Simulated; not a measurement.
# Field-gradient calculation of YbSb$_{2}$

- system: YbSb$_{2}$ (6 atoms in the cell)
- method: DFT r2SCAN, scalar-relativistic, plane waves, PAW, no spin polarisation

The structure derives from a Materials Project entry. Figures and captions count atoms from 1; the log counts them from 0 in places.

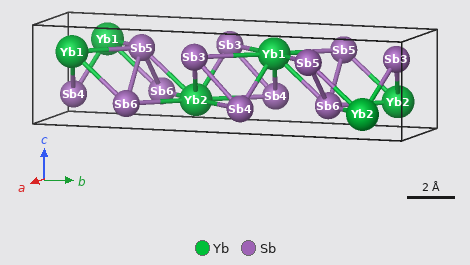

**Figure 1.** The structure as given in the input (ball-and-stick view of the cell 2 times as large as that of the calculation, set on its symmetry axes, seen slightly off an axis; atoms are numbered from 1 in the order of the input).

**Input file**
```yaml
crystal:
  lattice:
    - [2.2505832461, -8.4108463357, 0.0]
    - [2.2505832461, 8.4108463357, 0.0]
    - [0.0, 0.0, 4.280705769]
  atoms:
    - { symbol: Yb, position: [0.8939718012, 0.1060281988, 0.75] }
    - { symbol: Yb, position: [0.1060281988, 0.8939718012, 0.25] }
    - { symbol: Sb, position: [0.5620714769, 0.4379285231, 0.75] }
    - { symbol: Sb, position: [0.4379285231, 0.5620714769, 0.25] }
    - { symbol: Sb, position: [0.2532043599, 0.7467956401, 0.75] }
    - { symbol: Sb, position: [0.7467956401, 0.2532043599, 0.25] }
basis:
  ecutwfc: 500
  ecutrho_ratio: 4
kpoints:
  mp_grid: { grid: [10, 10, 10] }
hamiltonian:
  xc: r2scan
scf:
  occupations: { method: gaussian, width: 0.05 }
output:
  forces: true
  stress: true
  eigenvalues: true
  efg:
    contact_densities: true
    quadrupole_moments_barn: { Sb: -0.543, Yb: 2.8 }
```

Command:
```bash
dft run input.yaml --threads 8 --pin off --max-ram 22528MiB --backend cpu --events-out ev --progress --plain --runs-dir out
```

**Output**
```
Sb, Yb: output.efg is read without spin–orbit coupling, which moves field gradients at and beside such atoms by some per cent and up to a factor of two; PAW files take it under magnetization.noncollinear and magnetization.spin_orbit
Engine: dft, x86_64-unknown-linux-gnu
Pseudopotentials: kind: paw
Pseudopotential: Yb, paw, valence charge 24, recommended cutoff 500 eV (meta_gga), Yb.paw
Pseudopotential: Sb, paw, valence charge 15, recommended cutoff 500 eV (meta_gga), Sb.paw
Functional definition: r2SCAN
  parameter k0 = 0.174
  parameter k1 = 0.065
  parameter a1 = 4.9479
  exchange = r2scan_x(k0 = k0, k1 = k1, a1 = a1)
  correlation = r2scan_c
Crystal: 6 atoms, lattice volume = 162.062 Å³
Basis set: ecut = 500 eV, 4133 PW (Γ), exchange–correlation on 256×256×128 points (64 copies of the dense FFT grid, shifted against one another)
Bands: 65, of which v1, the nominal top of the filled ones, is band 54 counted from 1 (53 counted from 0)
Symmetry: 8 space group operations
Space group: Cmcm (ITA 63), of the structure as read, at distance tolerance 5.5e-5 Å
k-points: 186 of 1000
Non-local potential: Yb, projectors of the file, l = 0: 3, l = 1: 2, l = 2: 2, l = 3: 3
Non-local potential: Sb, projectors of the file, l = 0: 2, l = 1: 2, l = 2: 2, l = 3: 2
PAW form: soft (Blöchl's): semilocal exchange-correlation on the pseudo side does not see the compensation charge
PAW frozen core: Yb, regenerated for the run's functional (the file was generated under x = pbe(κ = 0.804, μ = 0.2195149727645171), c = pbe(β = 0.06672455060314922))
PAW frozen core: Sb, regenerated for the run's functional (the file was generated under x = pbe(κ = 0.804, μ = 0.2195149727645171), c = pbe(β = 0.06672455060314922))
PAW one-centre angular grid: Yb, 2702 points (default); XC on 160 Gauss nodes
PAW one-centre angular grid: Sb, 590 points (default); XC on 160 Gauss nodes
Initial density: superposition of atomic densities (neutral atoms: chi_scale 0, normalization atom), corrected by the library's trained network
Initial wavefunctions: pseudopotential atomic-orbital guess
Functional: x = r2scan, c = r2scan; τ floored in thin density (d = 2e-4 eV/Å³)
SCF iter   1: F=—  HF=-53612.841398 eV  |F-HF|=—  |Δ(HF+E_count)|=         —  Δρ=2.79e-2  dr2=1.18e0  dr2_τ=1.15e-2  ethr=1.77e-3  ⟨swp⟩=6.9  Hψ=48669  notcnv=0  defer=95
preconditioner: auto → Kerker (q_TF=auto, 2.550 Å⁻¹)  [metal: Δε(μ)=0.003 eV  Ē_g=6.072 eV  σ=0.050 eV  W_gap=0.03  n_scr=44 (ndim 8)  ℏωp=21.0 eV  f_vac=0.000  D(μ)=1.25/eV (n_scr^D=2)]
SCF iter   2: F=—  HF=-53615.750849 eV  |F-HF|=—  |Δ(HF+E_count)|=    2.91e0  Δρ=2.09e-1  dr2=6.98e1  dr2_τ=3.89e-2  ethr=1.09e-3  ⟨swp⟩=5.7  Hψ=29504  notcnv=0  defer=1333  recentre
SCF iter   3: F=—  HF=-53612.840765 eV  |F-HF|=—  |Δ(HF+E_count)|=    2.91e0  Δρ=2.04e-2  dr2=6.33e-1  dr2_τ=3.73e-3  ethr=1.09e-3  ⟨swp⟩=3.8  Hψ=30561  notcnv=0  defer=661
SCF iter   4: F=—  HF=-53612.746343 eV  |F-HF|=—  |Δ(HF+E_count)|=   9.44e-2  Δρ=2.61e-3  dr2=2.56e-2  dr2_τ=6.08e-4  ethr=5.86e-4  ⟨swp⟩=3.0  Hψ=18556  notcnv=0  defer=956
SCF iter   5: F=—  HF=-53612.749992 eV  |F-HF|=—  |Δ(HF+E_count)|=   3.65e-3  Δρ=5.27e-3  dr2=4.31e-2  dr2_τ=1.78e-4  ethr=2.37e-5  ⟨swp⟩=2.8  Hψ=15850  notcnv=0  defer=956
SCF iter   6: F=—  HF=-53612.745699 eV  |F-HF|=—  |Δ(HF+E_count)|=   4.29e-3  Δρ=2.15e-3  dr2=9.30e-3  dr2_τ=1.03e-5  ethr=2.37e-5  ⟨swp⟩=2.6  Hψ=17067  notcnv=0  defer=956
SCF iter   7: F=—  HF=-53612.746383 eV  |F-HF|=—  |Δ(HF+E_count)|=   6.84e-4  Δρ=2.97e-3  dr2=1.48e-2  dr2_τ=7.05e-6  ethr=8.61e-6  ⟨swp⟩=1.1  Hψ=13880  notcnv=0  defer=939
SCF iter   8: F=—  HF=-53612.745551 eV  |F-HF|=—  |Δ(HF+E_count)|=   8.32e-4  Δρ=1.71e-3  dr2=4.97e-3  dr2_τ=2.48e-6  ethr=8.61e-6  ⟨swp⟩=1.0  Hψ=11145  notcnv=0  defer=939
SCF iter   9: F=—  HF=-53612.745309 eV  |F-HF|=—  |Δ(HF+E_count)|=   2.42e-4  Δρ=1.06e-3  dr2=1.87e-3  dr2_τ=4.37e-7  ethr=4.60e-6  ⟨swp⟩=1.0  Hψ=11145  notcnv=0  defer=939
SCF iter  10: F=—  HF=-53612.745146 eV  |F-HF|=—  |Δ(HF+E_count)|=   1.63e-4  Δρ=3.27e-4  dr2=1.41e-4  dr2_τ=1.03e-7  ethr=1.73e-6  ⟨swp⟩=2.0  Hψ=14789  notcnv=0  defer=939
SCF iter  11: F=—  HF=-53612.745129 eV  |F-HF|=—  |Δ(HF+E_count)|=   1.70e-5  Δρ=2.97e-5  dr2=3.31e-6  dr2_τ=1.02e-7  ethr=1.30e-7  ⟨swp⟩=2.0  Hψ=18461  notcnv=0  defer=939
SCF iter  12: F=—  HF=-53612.745257 eV  |F-HF|=—  |Δ(HF+E_count)|=   1.28e-4  Δρ=2.12e-5  dr2=1.06e-6  dr2_τ=6.07e-9  ethr=3.07e-9  ⟨swp⟩=2.0  Hψ=16159  notcnv=0  defer=939
SCF iter  13: F=-53612.745257 eV  HF=-53612.745257 eV  |F-HF|=5.54e-9  |Δ(HF+E_count)|=   2.46e-8  Δρ=2.13e-6  dr2=2.14e-8  dr2_τ=3.28e-10  ethr=9.26e-11  ⟨swp⟩=11.8  Hψ=69393  notcnv=0
SCF 1 converged in 13 iterations: F = -53612.745257 eV  dr2 = 2.14e-8
  greatest PAW one-centre occupation: 0.996 electrons in one spin orbital (limit 2), on the Yb atom at site 1 (counted from 0), in its partial waves of l = 0
```

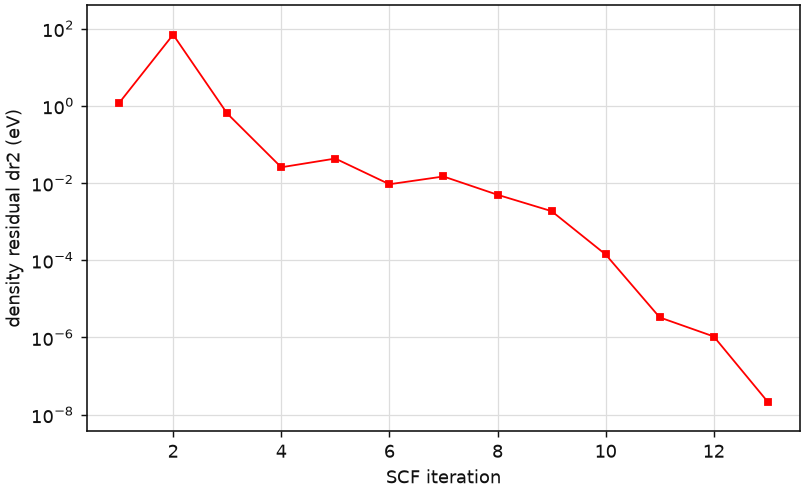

**Figure 2.** Convergence of the self-consistent field: density residual dr2 against the SCF iteration. The residual comes down, with one marked jump up, by a factor of about 60, at step 2.

```
SCF converged after 13 iterations
Free energy (F): -53612.745257 eV
Harris-Foulkes:  -53612.745257 eV  (|F-HF|=5.54e-9)
Internal energy: -53612.742831 eV  (E = F + TS)
E sigma→0 (E₀):  -53612.744044 eV
Entropy (-TS):   -0.002426 eV (-0.404 meV/atom)
Fermi energy:    12.520311 eV
--- Per-component energies (eV) ---
  E_band       = -486.987990
  E_kinetic    = 1543.587899
  E_local      = -17928.817596  (includes V_loc(G=0)·N_el)
  E_nonlocal   = 2536.872370
  E_hartree    = 7982.153839
  E_xc         = -835.286309
  E_vxc        = -875.149080  (∫ρ·V_xc dr)
  E_paw        = -33132.594439  (= ΣΔE_a)
  E_vpaw       = -1783.700829  (= ΣTr[D̂ρ^β])
  E_aug_tail   = 0.000001  (compensation charges beyond the density's cutoff)
  E_vtau       = 55.908767  (kinetic-family band-sum trace: ∫τ·v_τ [+ j·A + Jᵃ·Aᵃ] dr)
  E_ewald      = -13782.381156
  E_core_change = 3.722560  (= ΣΔE_core)
  E_smearing   = -0.002426  (= −TS)
  E_closure    = 0.000000  (closes the sum)
  Σ components = -53612.745257   (vs F -53612.745257, Δ=0.00e0)
--- Forces (eV/Å), atoms counted from 1 ---
  atom   1  Yb     0.00000000    -0.00715703     0.00000000
  atom   2  Yb     0.00000000     0.00715703     0.00000000
  atom   3  Sb     0.00000000    -0.00352309     0.00000000
  atom   4  Sb     0.00000000     0.00352309     0.00000000
  atom   5  Sb     0.00000000     0.00055866     0.00000000
  atom   6  Sb     0.00000000    -0.00055866     0.00000000
  max |Σ_I F_I| component: 5.42e-19 eV/Å
--- Stress (GPa, compression-positive) ---
        0.013511       0.000000       0.000000
        0.000000      -0.007133       0.000000
        0.000000       0.000000       0.036633
  P = ⅓ Tr σ = 0.0143 GPa (0.143 kbar)
--- PAW observables at the nuclei: V_zz in 10²¹ V/m², potentials from the cell's mean, atoms counted from 1 ---
  atom   1  Yb V_zz =    -2.424770   η = 0.4401   by run symmetry: allowed   C_q = -164.1659 MHz
            electrostatic potential = -13562.946310 V   contact ρ = 6425816.160633 e/Å³
  atom   2  Yb V_zz =    -2.424770   η = 0.4401   by run symmetry: allowed   C_q = -164.1659 MHz
            electrostatic potential = -13562.946310 V   contact ρ = 6425816.160633 e/Å³
  atom   3  Sb V_zz =   -35.221245   η = 0.5882   by run symmetry: allowed   C_q = +462.4437 MHz
            electrostatic potential = -8412.591328 V   contact ρ = 1349246.074920 e/Å³
  atom   4  Sb V_zz =   -35.221245   η = 0.5882   by run symmetry: allowed   C_q = +462.4437 MHz
            electrostatic potential = -8412.591328 V   contact ρ = 1349246.074920 e/Å³
  atom   5  Sb V_zz =   -29.844755   η = 0.0751   by run symmetry: allowed   C_q = +391.8521 MHz
            electrostatic potential = -8412.835869 V   contact ρ = 1349252.466740 e/Å³
  atom   6  Sb V_zz =   -29.844755   η = 0.0751   by run symmetry: allowed   C_q = +391.8521 MHz
            electrostatic potential = -8412.835869 V   contact ρ = 1349252.466740 e/Å³
--- Band table (eV; the first three rows and the last of 186) ---
  k-point 0: bands = ["-40.6510", "-40.6500", "-17.5439", "-17.4899", "-17.4073", "-17.3601", "-17.3494", "-17.3394", "-17.3235", "-17.3188", "-17.3156", "-17.2993", "-17.2465", "-17.2413", "-17.1316", "-17.1176", "-17.1075", "-17.0987", "-17.0628", "-17.0592", "-17.0508", "-17.0022", "-12.4405", "-12.4278", "-12.4210", "-12.3889", "-12.3734", "-12.3598", "0.0014", "1.1888", "3.4883", "6.1513", "8.7806", "9.0581", "9.2828", "9.8018", "9.8848", "9.9139", "11.4721", "11.8609", "11.9412", "12.0523", "12.0607", "12.0740", "12.0762", "12.1033", "12.1075", "12.1307", "12.1331", "12.1442", "12.1456", "12.1483", "12.1680", "12.9078", "13.2510", "13.6479", "14.3068", "14.5670", "15.0297", "15.6960", "15.7283", "15.8315", "16.1823", "16.8050", "17.0557"]
  k-point 1: bands = ["-40.6509", "-40.6499", "-17.5403", "-17.4875", "-17.4090", "-17.3602", "-17.3600", "-17.3424", "-17.3209", "-17.3126", "-17.3078", "-17.2999", "-17.2469", "-17.2385", "-17.1339", "-17.1162", "-17.1068", "-17.0959", "-17.0649", "-17.0606", "-17.0569", "-17.0044", "-12.4387", "-12.4263", "-12.4199", "-12.3912", "-12.3762", "-12.3648", "0.0904", "1.2634", "3.5195", "5.8132", "8.4699", "8.8716", "9.5444", "9.8162", "9.9295", "10.0930", "11.3065", "11.8309", "11.9450", "12.0517", "12.0619", "12.0725", "12.0750", "12.1006", "12.1053", "12.1277", "12.1414", "12.1425", "12.1448", "12.1494", "12.1693", "13.0133", "13.3528", "13.4069", "14.1586", "14.8174", "14.9256", "15.7582", "15.7831", "15.9568", "16.1878", "16.6271", "16.8637"]
  k-point 2: bands = ["-40.6507", "-40.6498", "-17.5299", "-17.4805", "-17.4144", "-17.3818", "-17.3598", "-17.3479", "-17.3163", "-17.3019", "-17.2947", "-17.2942", "-17.2486", "-17.2298", "-17.1406", "-17.1122", "-17.1044", "-17.0882", "-17.0793", "-17.0663", "-17.0646", "-17.0107", "-12.4338", "-12.4223", "-12.4169", "-12.3993", "-12.3815", "-12.3779", "0.3548", "1.4855", "3.5626", "5.0379", "7.6263", "9.1388", "9.6681", "9.9778", "9.9781", "10.3844", "10.9703", "11.7091", "11.9627", "12.0485", "12.0633", "12.0662", "12.0721", "12.0982", "12.1072", "12.1231", "12.1367", "12.1394", "12.1498", "12.1500", "12.1811", "12.6059", "13.1906", "13.7111", "14.4173", "14.4437", "15.2307", "15.2592", "15.3311", "15.6867", "16.7666", "16.7966", "17.0050"]
  k-point 185: bands = ["-40.6498", "-40.6498", "-17.4660", "-17.4660", "-17.4433", "-17.4433", "-17.3587", "-17.3587", "-17.3073", "-17.3073", "-17.2635", "-17.2635", "-17.1887", "-17.1887", "-17.1824", "-17.1824", "-17.0895", "-17.0895", "-17.0862", "-17.0862", "-17.0480", "-17.0480", "-12.4301", "-12.4301", "-12.4106", "-12.4106", "-12.3942", "-12.3942", "2.3000", "2.3000", "2.5961", "2.5961", "8.2580", "8.2580", "9.5798", "9.5798", "10.3750", "10.3750", "11.2686", "11.2686", "11.6784", "11.6784", "12.0545", "12.0545", "12.0877", "12.0877", "12.1018", "12.1018", "12.1220", "12.1220", "12.1518", "12.1518", "12.2001", "12.2001", "12.2605", "12.2605", "14.7757", "14.7757", "15.5505", "15.5505", "16.5805", "16.5805", "17.1832", "17.1832", "17.9994"]
```

**Results in brief**

- outcome: converged
- space group (tolerance 0.01 Å): Cmcm (63)
- electrons treated: 108
- free energy: −53612.7453 eV
- Fermi energy: 12.520 eV
- gap on the k-point mesh: none (metallic)
- pressure: 0.01 GPa
- field gradient V_zz (10²¹ V/m²): Yb −2.42, Yb −2.42, Sb −35.22, Sb −35.22, Sb −29.84, Sb −29.84
- largest force (length of the vector): 0.007 eV/Å
- hardware: 8 threads of Intel Xeon @ 2.50GHz (Skylake/Cascade Lake), 64 GiB of memory available, shared host
- wall time: 37 s (CPU time 4.6 min)
- peak memory: 2.5 GiB

**Notes**

Warnings of the run: the field gradients leave out spin–orbit coupling.
